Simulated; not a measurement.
# CHNSe: single points with varied inputs, part 2 of 2

Gaussian basis; the settings change from run to run. The steps go on from the part before.

### Step 7. wB97X/STO-3G

Options: multiplicity 3, a point charge of -1.00 e beside it, high accuracy.

Input file in.yaml:

```yaml
crystal:
  periodic: [false, false, false]
  atoms:
    - {symbol: N, position_ang: [-0.418413, 0.463381, -0.563075]}
    - {symbol: C, position_ang: [0.334675, -0.176739, 0.102537]}
    - {symbol: Se, position_ang: [1.527334, -1.062856, 0.954396]}
    - {symbol: H, position_ang: [-1.388096, 0.715915, -0.514160]}
basis:
  gaussian: {orbitals: STO-3G, point_charges: [{charge: -1.00, position_ang: [5.444, 0.022, 0.766]}]}
magnetization: {spin_polarized: true, initial_magnetization: 2}
hamiltonian: {xc: {name: wB97X}}
accuracy: high
```

Launch:

```bash
$ dft run in.yaml --threads 2 --pin off --events-out ev --progress --plain --max-ram 4352MiB
```

Standard output:

```text
Functional definition: wB97X
  name "wB97X"
  cite "Chai & Head-Gordon, J. Chem. Phys. 128, 084106 (2008) doi:10.1063/1.2834918"
  cite "Becke, J. Chem. Phys. 107, 8554 (1997) doi:10.1063/1.475007"
  parameter omega = 0.3/bohr
  parameter cx = 0.157706
  parameter cx1 = 0.726479
  parameter cx2 = 1.04760
  parameter cx3 = -5.70635
  parameter cx4 = 13.2794
  parameter css1 = -4.33879
  parameter css2 = 18.2308
  parameter css3 = -31.7430
  parameter css4 = 17.2901
  parameter cos1 = 2.37031
  parameter cos2 = -11.3995
  parameter cos3 = 6.58405
  parameter cos4 = -3.78132
  # The coefficients of nought are those of the uniform gas.
  exchange = spin_sum(e_x_unif_sr(omega)*poly(b97_u_x, 1 - cx, cx1, cx2, cx3, cx4)) + cx*exact_x_sr(omega)
      + exact_x_lr(omega)
  correlation = spin_sum(e_c_pw_same_spin*poly(b97_u_same, 1, css1, css2, css3, css4))
      + integral(e_c_pw_opposite_spin*poly(b97_u_opposite, 1, cos1, cos2, cos3, cos4))
424 factors; integrals over basis functions are off by at most 2.3e-8 eV
131 factors; integrals over basis functions are off by at most 1.0e-9 eV
mean field evaluation 1: about -67129.2863 eV, gradient 1.1e1 eV
mean field evaluation 2: about -67129.5222 eV, gradient 1.1e1 eV
mean field evaluation 4: about -67130.1504 eV, gradient 3.2e-1 eV
mean field evaluation 8: about -67130.1393 eV, gradient 2.1e-1 eV
mean field evaluation 16: about -67130.2668 eV, gradient 5.4e-3 eV
mean field -67130.26674544 eV, -2466.9918003659 hartree, gradient 6.9e-8 eV, S^2 2.002694; 2 other end points of the search recorded, 0 dependent functions left out
reference -67130.26674417 eV, -2466.9918003192 hartree; 25, 23 occupied and 4, 6 virtual orbitals, 424 factors
Total energy: -67130.26674417 eV, -2466.9918003192 hartree
```

Run time: 9 s. Hardware: 2 threads of Arm Neoverse V2, shared host; peak memory 0.4 GiB.

⟨S²⟩ 2.003.

### Step 8. r2SCAN0/def2-TZVPD

This run has charge +1, multiplicity 2, D3(BJ) dispersion.

Input file in.yaml:

```yaml
crystal:
  periodic: [false, false, false]
  atoms:
    - {symbol: N, position_ang: [-0.418413, 0.463381, -0.563075]}
    - {symbol: C, position_ang: [0.334675, -0.176739, 0.102537]}
    - {symbol: Se, position_ang: [1.527334, -1.062856, 0.954396]}
    - {symbol: H, position_ang: [-1.388096, 0.715915, -0.514160]}
basis:
  gaussian: {orbitals: def2-TZVPD}
total_charge: 1
magnetization: {spin_polarized: true, initial_magnetization: 1}
hamiltonian: {xc: {name: r2SCAN0}, dispersion: d3bj}
output: {forces: true}
```

Launched as before.

Standard output:

```text
Warning: the engine holds no damping parameters fitted to this dispersion correction and functional, so the run takes those fitted to r2scan0 beside the three-body term, which d3bj leaves out (hamiltonian.dispersion, under Limitations)
Functional definition: r2SCAN0
  name "r2SCAN0"
  cite "Bursch, Neugebauer, Ehlert & Grimme, J. Chem. Phys. 156, 134105 (2022) doi:10.1063/5.0086040"
  cite "Furness, Kaplan, Ning, Perdew & Sun, J. Phys. Chem. Lett. 11, 8208 (2020) doi:10.1021/acs.jpclett.0c02405"
  cite "Furness, Kaplan, Ning, Perdew & Sun, J. Phys. Chem. Lett. 11, 9248 (2020) doi:10.1021/acs.jpclett.0c03077"
  parent r2scan
  parameter a = 0.25
  parameter k0 = 0.174
  parameter k1 = 0.065
  parameter a1 = 4.9479
  exchange = (1 - a)*r2scan_x(k0 = k0, k1 = k1, a1 = a1) + a*exact_x
  correlation = r2scan_c
857 factors; their error is unknown
mean field evaluation 1: about -67858.0092 eV, gradient 6.9e1 eV
mean field evaluation 2: about -67751.7605 eV, gradient 1.4e2 eV
mean field evaluation 4: about -67878.5532 eV, gradient 2.4e1 eV
mean field evaluation 8: about -67881.0828 eV, gradient 2.8e-1 eV
mean field evaluation 16: about -67881.3817 eV, gradient 5.0e-3 eV
mean field evaluation 32: about -67881.0937 eV, gradient 3.9e0 eV
mean field -67881.38167035 eV, -2494.5947647322 hartree, gradient 5.0e-6 eV, S^2 0.784327; 1 other end points of the search recorded, 0 dependent functions left out
the calculation of the forces begins
reference -67881.38167762 eV, -2494.5947649996 hartree; 24, 23 occupied and 116, 117 virtual orbitals, 857 factors
Total energy: -67881.40283755 eV, -2494.5955426127 hartree
Atom 0 at    -0.418413     0.463381    -0.563075 Å, force     1.631395    -1.320344     1.336783 eV/Å
Atom 1 at     0.334675    -0.176739     0.102537 Å, force    -1.790881     1.505814    -1.556833 eV/Å
Atom 2 at     1.527334    -1.062856     0.954396 Å, force     0.643209    -0.436068     0.393139 eV/Å
Atom 3 at    -1.388096     0.715915    -0.514160 Å, force    -0.483723     0.250598    -0.173089 eV/Å
Dipole moment:    -0.587456     0.271820    -0.158676 e Å
```

Wall time 18 s (2 threads of Arm Neoverse V2, shared host); peak memory 0.52 GiB.

Largest force 2.810 eV/Å, ⟨S²⟩ 0.784.

### Step 9. RPBE/pcseg-2

Options: atoms shaken by 0.03 Å, D3(BJ) dispersion.

Input file in.yaml:

```yaml
crystal:
  periodic: [false, false, false]
  atoms:
    - {symbol: N, position_ang: [-0.479218, 0.466095, -0.564875]}
    - {symbol: C, position_ang: [0.261617, -0.219312, 0.124452]}
    - {symbol: Se, position_ang: [1.499908, -1.074130, 1.004149]}
    - {symbol: H, position_ang: [-1.386523, 0.753813, -0.529971]}
basis:
  gaussian: {orbitals: pcseg-2}
hamiltonian: {xc: {name: RPBE}, dispersion: d3bj}
output: {forces: true}
```

The command is unchanged.

Standard output:

```text
Functional definition: RPBE
  name "RPBE"
  cite "Hammer, Hansen & Nørskov, Phys. Rev. B 59, 7413 (1999) doi:10.1103/PhysRevB.59.7413"
  cite "Perdew, Burke & Ernzerhof, Phys. Rev. Lett. 77, 3865 (1996) doi:10.1103/PhysRevLett.77.3865"
  parameter kappa = 0.804
  parameter beta = 0.06672455060314922
  exchange = rpbe_x(kappa = kappa, mu = beta*pi^2/3)
  correlation = pbe_c(beta = beta)
734 factors; their error is unknown
mean field evaluation 1: about -67871.5770 eV, gradient 9.4e1 eV
mean field evaluation 2: about -67684.3811 eV, gradient 2.2e2 eV
mean field evaluation 4: about -67888.9015 eV, gradient 3.0e1 eV
mean field evaluation 8: about -67891.1459 eV, gradient 1.4e-1 eV
mean field evaluation 16: about -67891.1077 eV, gradient 4.0e-3 eV
mean field -67891.10769672 eV, -2494.9521896089 hartree, gradient 1.7e-5 eV, S^2 0.000000; 0 other end points of the search recorded, 0 dependent functions left out
the calculation of the forces begins
reference -67891.10772755 eV, -2494.9521907417 hartree; 24, 24 occupied and 93, 93 virtual orbitals, 734 factors
Total energy: -67891.57144292 eV, -2494.9692319675 hartree
Atom 0 at    -0.479218     0.466095    -0.564875 Å, force     3.755133    -1.705127     0.482363 eV/Å
Atom 1 at     0.261617    -0.219312     0.124452 Å, force    -0.275363     0.617885    -0.317689 eV/Å
Atom 2 at     1.499908    -1.074130     1.004149 Å, force    -0.474281     0.202052    -0.330142 eV/Å
Atom 3 at    -1.386523     0.753813    -0.529971 Å, force    -3.005489     0.885189     0.165468 eV/Å
Dipole moment:    -0.361755     0.135275    -0.018668 e Å
```

It took 1.1 s on 2 threads of Arm Neoverse V2, shared host.

Largest force 4.152 eV/Å, dipole 1.86 D.

### Step 10. revPBE0/6-31G*

Set apart from the defaults: charge +1, multiplicity 2, finite nuclei, D3(BJ) with three-body dispersion.

Input file in.yaml:

```yaml
crystal:
  periodic: [false, false, false]
  atoms:
    - {symbol: N, position_ang: [-0.418413, 0.463381, -0.563075]}
    - {symbol: C, position_ang: [0.334675, -0.176739, 0.102537]}
    - {symbol: Se, position_ang: [1.527334, -1.062856, 0.954396]}
    - {symbol: H, position_ang: [-1.388096, 0.715915, -0.514160]}
basis:
  gaussian: {orbitals: "6-31G*", nuclear_model: gaussian}
total_charge: 1
magnetization: {spin_polarized: true, initial_magnetization: 1}
hamiltonian: {xc: {name: revPBE0}, dispersion: d3bjatm}
output: {forces: true}
```

Launched as before.

Standard output:

```text
Functional definition: revPBE0
  name "revPBE0"
  cite "Zhang & Yang, Phys. Rev. Lett. 80, 890 (1998) doi:10.1103/PhysRevLett.80.890"
  cite "Adamo & Barone, J. Chem. Phys. 110, 6158 (1999) doi:10.1063/1.478522"
  cite "Perdew, Burke & Ernzerhof, Phys. Rev. Lett. 77, 3865 (1996) doi:10.1103/PhysRevLett.77.3865"
  parameter a = 0.25
  parameter kappa = 1.245
  parameter beta = 0.06672455060314922
  exchange = (1 - a)*pbe_x(kappa = kappa, mu = beta*pi^2/3) + a*exact_x
  correlation = pbe_c(beta = beta)
645 factors; integrals over basis functions are off by at most 7.6e-4 eV
mean field evaluation 1: about -67851.1585 eV, gradient 5.9e1 eV
mean field evaluation 2: about -67778.4637 eV, gradient 1.2e2 eV
mean field evaluation 4: about -67866.5605 eV, gradient 2.3e1 eV
mean field evaluation 8: about -67868.8970 eV, gradient 3.6e-1 eV
mean field evaluation 16: about -67868.9002 eV, gradient 1.2e-3 eV
mean field evaluation 32: about -67868.9002 eV, gradient 8.5e-7 eV
mean field -67868.90023658 eV, -2494.1360805015 hartree, gradient 8.5e-7 eV, S^2 0.768669; 1 other end points of the search recorded, 0 dependent functions left out
the calculation of the forces begins
reference -67868.90026013 eV, -2494.1360813669 hartree; 24, 23 occupied and 43, 44 virtual orbitals, 645 factors
Total energy: -67869.05205198 eV, -2494.1416596147 hartree
Atom 0 at    -0.418413     0.463381    -0.563075 Å, force     0.975277    -0.656022     0.587905 eV/Å
Atom 1 at     0.334675    -0.176739     0.102537 Å, force    -1.312683     1.057994    -1.068645 eV/Å
Atom 2 at     1.527334    -1.062856     0.954396 Å, force     1.059056    -0.735701     0.675371 eV/Å
Atom 3 at    -1.388096     0.715915    -0.514160 Å, force    -0.721649     0.333729    -0.194632 eV/Å
Dipole moment:    -0.613978     0.273687    -0.149351 e Å
```

Wall time 2.9 s (2 threads of Arm Neoverse V2, shared host).

Largest force 1.996 eV/Å, ⟨S²⟩ 0.769.

### Step 11. All runs side by side

| level | charge | multiplicity | geometry | functions | energy (eV) | time |
| --- | --- | --- | --- | --- | --- | --- |
| r2SCAN/cc-pVTZ | 1 | 2 | relaxed | 117 | -68481.570 | 24 s |
| BCCD(T)/def2-TZVPP | -1 | 2 | relaxed | 124 | -67847.881 | 44 s |
| B2GP-PLYP/aug-cc-pVDZ | 0 | 1 | relaxed | 91 | -67873.421 | 4.6 s |
| LC-wPBE/def2-SVPD | -1 | 2 | relaxed | 89 | -67870.645 | 3.6 s |
| revPBE0/def2-mTZVPP | -1 | 2 | shaken | 84 | -67886.158 | 1.4 s |
| wB97X/STO-3G | 0 | 3 | relaxed, point charge | 29 | -67130.267 | 9 s |
| r2SCAN0/def2-TZVPD | 1 | 2 | relaxed | 140 | -67881.403 | 18 s |
| RPBE/pcseg-2 | 0 | 1 | shaken | 117 | -67891.571 | 1.1 s |
| revPBE0/6-31G* | 1 | 2 | relaxed | 67 | -67869.052 | 2.9 s |

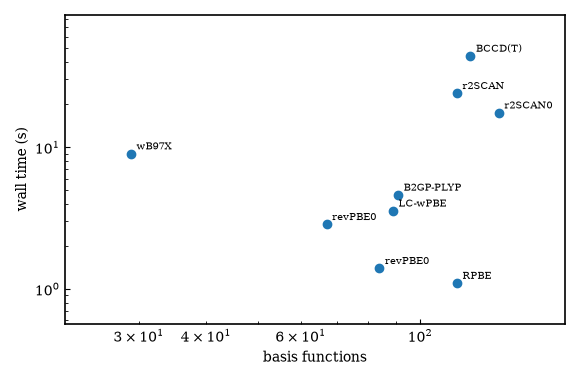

Wall time against the number of basis functions (shared host).

### Step 12. Results

The summary covers parts 1 to 2.

```
quantity                     value
    runs                         9
quickest       RPBE/pcseg-2, 1.1 s
 slowest  BCCD(T)/def2-TZVPP, 44 s
```

In words: The runs differ in state or geometry as well as level, so their energies can't be set against each other. BCCD(T)/def2-TZVPP took 40 times as long as RPBE/pcseg-2. The jobs differ in tasks and options as well as level. At the PBE0-D4/def2-TZVP geometry and in the same state, runs without warnings or point charges leave forces up to 1.56 eV/Å (B2GP-PLYP/aug-cc-pVDZ), against 4.2 eV/Å where the atoms were moved.
